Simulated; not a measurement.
## Single-point calculation, with input and output: BN

System: BN (P-1, 8 atoms in the cell).
Method: DFT PBEsol, scalar-relativistic, plane waves, PAW, PAW set soft_1, no spin polarisation.

The structure derives from an entry of the Crystallography Open Database.

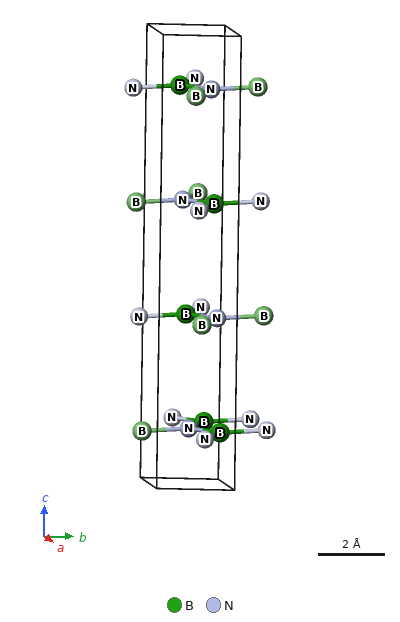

*The structure (ball-and-stick view of the cell of the calculation, set on other vectors, seen slightly off an axis; neighbours outside the cell are drawn fainter).*

**Input file**
```yaml
crystal:
  lattice:
    - [-2.5037762076, 0.0, 0.0]
    - [-1.2518881038, -2.1683338012, 0.0]
    - [-0.8345920692, -0.7227779337, 14.0681940116]
  atoms:
    - { symbol: B, position: [0.1875, 0.0416666667, 0.875] }
    - { symbol: B, position: [0.2708333333, 0.2083333333, 0.375] }
    - { symbol: B, position: [0.6458333333, 0.625, 0.125] }
    - { symbol: B, position: [0.5625, 0.4583333333, 0.625] }
    - { symbol: "N", position: [0.3125, 0.2916666667, 0.125] }
    - { symbol: "N", position: [0.2291666667, 0.125, 0.625] }
    - { symbol: "N", position: [0.5208333333, 0.375, 0.875] }
    - { symbol: "N", position: [0.6041666667, 0.5416666667, 0.375] }
basis:
  ecutwfc: 520.0
kpoints:
  mp_grid: { grid: [10, 10, 2] }
hamiltonian:
  xc: pbesol
  pseudopotentials: { kind: paw, paw: { folder: soft_1 } }
scf:
  occupations: { method: gaussian, width: 0.05 }
output:
  forces: true
  stress: true
  eigenvalues: true
  write_density: true
  write_potential: true
  elf: true
  volumetric_format: npy
```

Run on 2 threads of Arm Neoverse N1, 98 GiB of memory available, shared host.

Run as:
```bash
dft run input.yaml --threads 2 --pin off --max-ram 4096MiB --backend cpu --events-out ev --progress --plain --runs-dir out
```

**The program's output**
```
Warning: [file] the record states the generating functional pbe (its physics header spells it `PBE`), which answers neither for hamiltonian.xc's functional nor for the pbesol family's — results may be inconsistent (PPs are generated against a specific XC)
Warning: [file] the record states the generating functional pbe (its physics header spells it `PBE`), which answers neither for hamiltonian.xc's functional nor for the pbesol family's — results may be inconsistent (PPs are generated against a specific XC)
Engine: dft, aarch64-unknown-linux-gnu
Pseudopotentials: kind: paw
Pseudopotential: B, paw, valence charge 3, recommended cutoff 420 eV (normal), [file]
Pseudopotential: N, paw, valence charge 5, recommended cutoff 420 eV (normal), [file]
Functional definition: PBEsol
  exchange = pbesol_x
  correlation = pbesol_c
Crystal: 8 atoms, lattice volume = 76.377 Å³
Basis set: ecut = 520 eV, 2071 PW (Γ), exchange–correlation on 40×40×216 points (8 copies of the dense FFT grid, shifted against one another)
Bands: 24, of which v1, the nominal top of the filled ones, is band 16 counted from 1 (15 counted from 0)
Symmetry: 2 space group operations
Space group: P-1 (ITA 2), of the structure as read, at distance tolerance 4.2e-5 Å
k-points: 104 of 200
Non-local potential: B, projectors of the file, l = 0: 2, l = 1: 2, l = 2: 1
Non-local potential: N, projectors of the file, l = 0: 2, l = 1: 2, l = 2: 1
PAW form: soft (Blöchl's): semilocal exchange-correlation on the pseudo side does not see the compensation charge
PAW frozen core: B, regenerated for the run's functional, and the local potential with it (the file was generated under x = pbe(κ = 0.804, μ = 0.2195149727645171), c = pbe(β = 0.06672455060314922))
PAW frozen core: N, regenerated for the run's functional, and the local potential with it (the file was generated under x = pbe(κ = 0.804, μ = 0.2195149727645171), c = pbe(β = 0.06672455060314922))
PAW one-centre angular grid: B, 110 points (default); XC on 64 Gauss nodes
PAW one-centre angular grid: N, 110 points (default); XC on 64 Gauss nodes
Initial density: superposition of atomic densities (chi_scale 0.1, normalization cell, long waves kept (reshape's long-wave potential 0.01 eV rms))
Initial wavefunctions: pseudopotential atomic-orbital guess
Functional: x = pbesol(κ = 0.804, μ = 0.12345679012345678), c = pbesol(β = 0.046)
SCF iter   1: F=—  HF=-2140.325048 eV  |F-HF|=—  |Δ(HF+E_count)|=         —  Δρ=1.38e-1  dr2=1.44e1  ethr=3.10e-3  ⟨swp⟩=6.4  Hψ=12870  notcnv=0
preconditioner: auto → none  [insulator: Δε(μ)=5.599 eV  Ē_g=16.911 eV  σ=0.050 eV  W_gap=1.00  n_scr=10 (ndim 8)  ℏωp=24.0 eV  f_vac=0.000  D(μ)=0.00/eV (n_scr^D=0)  ε∞_Penn≈3.0]
SCF iter   2: F=—  HF=-2135.459138 eV  |F-HF|=—  |Δ(HF+E_count)|=    4.87e0  Δρ=4.55e-2  dr2=1.04e0  ethr=3.10e-3  ⟨swp⟩=3.3  Hψ=6031  notcnv=0  defer=380
SCF iter   3: F=—  HF=-2135.142804 eV  |F-HF|=—  |Δ(HF+E_count)|=   3.16e-1  Δρ=1.21e-2  dr2=5.34e-2  ethr=3.10e-3  ⟨swp⟩=3.2  Hψ=4862  notcnv=0  defer=376
SCF iter   4: F=—  HF=-2135.140838 eV  |F-HF|=—  |Δ(HF+E_count)|=   1.97e-3  Δρ=1.44e-3  dr2=7.15e-4  ethr=1.67e-4  ⟨swp⟩=3.0  Hψ=4812  notcnv=0  defer=376
SCF iter   5: F=—  HF=-2135.141184 eV  |F-HF|=—  |Δ(HF+E_count)|=   3.46e-4  Δρ=8.63e-5  dr2=8.97e-6  ethr=2.23e-6  ⟨swp⟩=2.8  Hψ=3965  notcnv=0  defer=376
SCF iter   6: F=—  HF=-2135.141175 eV  |F-HF|=—  |Δ(HF+E_count)|=   8.86e-6  Δρ=4.61e-5  dr2=5.65e-6  ethr=2.80e-8  ⟨swp⟩=2.3  Hψ=3642  notcnv=0  defer=376
SCF iter   7: F=—  HF=-2135.141174 eV  |F-HF|=—  |Δ(HF+E_count)|=   1.16e-6  Δρ=1.13e-5  dr2=1.41e-7  ethr=1.77e-8  ⟨swp⟩=2.0  Hψ=2990  notcnv=0  defer=376
SCF iter   8: F=-2135.141174 eV  HF=-2135.141174 eV  |F-HF|=2.25e-8  |Δ(HF+E_count)|=   5.50e-8  Δρ=3.87e-6  dr2=3.54e-8  ethr=3.13e-10  ⟨swp⟩=16.0  Hψ=20552  notcnv=0
SCF 1 converged in 8 iterations: F = -2135.141174 eV  dr2 = 3.54e-8
  greatest PAW one-centre occupation: 0.797 electrons in one spin orbital (limit 2), on the N atom at site 6 (counted from 0), in its partial waves of l = 0
SCF converged after 8 iterations
Free energy (F): -2135.141174 eV
Harris-Foulkes:  -2135.141174 eV  (|F-HF|=2.25e-8)
Internal energy: -2135.141174 eV  (E = F + TS)
E sigma→0 (E₀):  -2135.141174 eV
Fermi energy:    6.156870 eV
--- Per-component energies (eV) ---
  E_band       = -97.346862
  E_kinetic    = 722.856031
  E_local      = -1436.075918  (includes V_loc(G=0)·N_el)
  E_nonlocal   = 173.484857
  E_hartree    = 494.375630
  E_xc         = -363.851421
  E_vxc        = -450.751475  (∫ρ·V_xc dr)
  E_paw        = -796.593401  (= ΣΔE_a)
  E_vpaw       = -95.610828  (= ΣTr[D̂ρ^β])
  E_aug_tail   = -0.000131  (compensation charges beyond the density's cutoff)
  E_ewald      = -929.508061
  E_core_change = 0.171239  (= ΣΔE_core)
  E_smearing   = -0.000000  (= −TS)
  E_closure    = 0.000000  (closes the sum)
  Σ components = -2135.141174   (vs F -2135.141174, Δ=0.00e0)
--- Forces (eV/Å), atoms counted from 1 ---
  atom   1  B      0.00450571    -0.00174621    -0.02578640
  atom   2  B      0.00002345     0.00000121     0.00011834
  atom   3  B     -0.00450571     0.00174621     0.02578640
  atom   4  B     -0.00002345    -0.00000121    -0.00011834
  atom   5  N      0.01910920    -0.00118545     0.01333862
  atom   6  N      0.00000759     0.00001056    -0.00011027
  atom   7  N     -0.01910920     0.00118545    -0.01333862
  atom   8  N     -0.00000759    -0.00001056     0.00011027
  max |Σ_I F_I| component: 6.76e-19 eV/Å
--- Stress (GPa, compression-positive) ---
       -0.087919       0.015011       0.108108
        0.015011      -0.108967       0.003946
        0.108108       0.003946       0.310243
  P = ⅓ Tr σ = 0.0378 GPa (0.378 kbar)
--- Band table (eV; the first three rows and the last of 104) ---
  k-point 0: bands = ["-13.6381", "-13.5437", "-13.5436", "-13.4450", "-1.9822", "-1.2513", "-1.2504", "-0.3525", "2.7645", "2.7666", "2.7678", "2.7680", "2.7769", "2.7791", "2.7830", "2.7834", "8.8252", "10.8980", "10.9111", "13.5470", "15.6211", "15.6249", "15.6274", "15.6305"]
  k-point 1: bands = ["-13.6128", "-13.6089", "-13.4763", "-13.4725", "-1.7816", "-1.7787", "-0.6427", "-0.6375", "2.7629", "2.7654", "2.7700", "2.7727", "2.7743", "2.7757", "2.7837", "2.7844", "9.4167", "9.4282", "12.6087", "12.6315", "15.6123", "15.6181", "15.6458", "15.6517"]
  k-point 2: bands = ["-13.4428", "-13.3555", "-13.3457", "-13.2545", "-1.7127", "-1.0333", "-0.9513", "-0.1079", "1.9688", "1.9810", "1.9893", "1.9935", "2.3985", "2.4002", "2.4116", "2.4180", "9.1760", "11.0633", "11.2811", "13.4991", "15.3420", "15.4633", "15.5129", "15.5558"]
  k-point 103: bands = ["-10.4575", "-10.4302", "-10.4215", "-10.3983", "-4.8704", "-4.8250", "-4.8103", "-4.7752", "-0.0580", "-0.0557", "-0.0332", "-0.0282", "2.8004", "3.1072", "3.1671", "3.5023", "8.2218", "8.7395", "8.8415", "9.4677", "13.5600", "13.8049", "13.8497", "14.0167"]
```

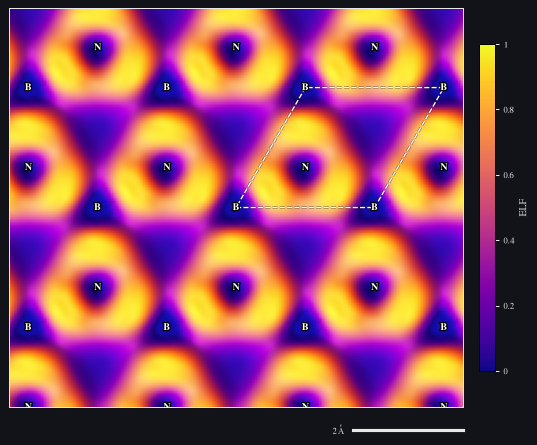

*ELF on the (001) plane of the conventional cell.*

The section cuts through B and N sites. Core electrons are frozen (PAW), so the fields are smoothed inside the atomic spheres.

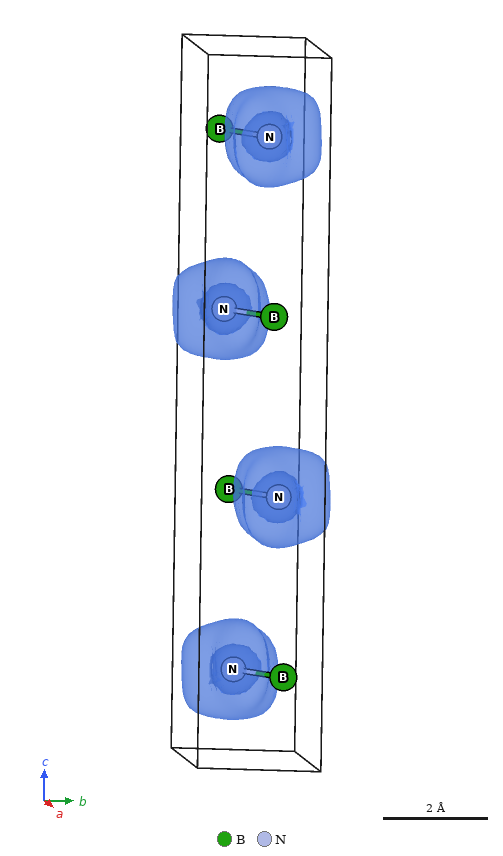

*Isosurface of the ELF at 0.7 (blue), seen slightly off an axis. Core shells and regions of very low density are left out. Sticks mark near contacts. The outline is the cell set on symmetry axes.*

Profiles from the grid: B–N (1.45 Å): the ELF peaks at about 0.95 between the atoms (a polar covalent bond).

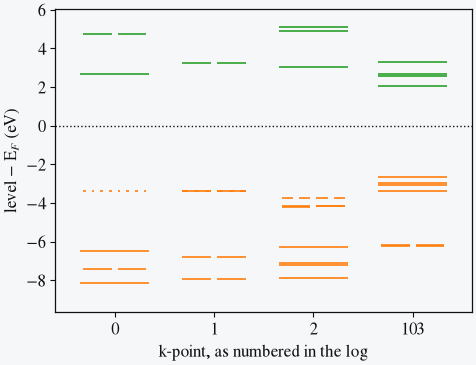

*Kohn–Sham levels near the Fermi level (dotted) at the few k-points that the log prints; levels within 0.02 eV of each other stand side by side.*

Among these points the highest filled and lowest empty levels are 4.72 eV apart; the gap on the full mesh, 4.05 eV, has an edge at a point that isn't printed.

**Results in brief**

| quantity | value |
| --- | --- |
| outcome | converged |
| space group (tolerance 0.01 Å) | P-1 (2) |
| electrons treated | 32 |
| free energy | −2135.1412 eV |
| Fermi energy | 6.157 eV |
| gap on the k-point mesh | 4.05 eV |
| pressure | 0.04 GPa |
| largest force (length of the vector) | 0.026 eV/Å |
| wall time | 21 s (CPU time 41 s) |
| peak memory | 0.48 GiB |

**Notes**

The program warns: the PAW datasets were made with another functional.
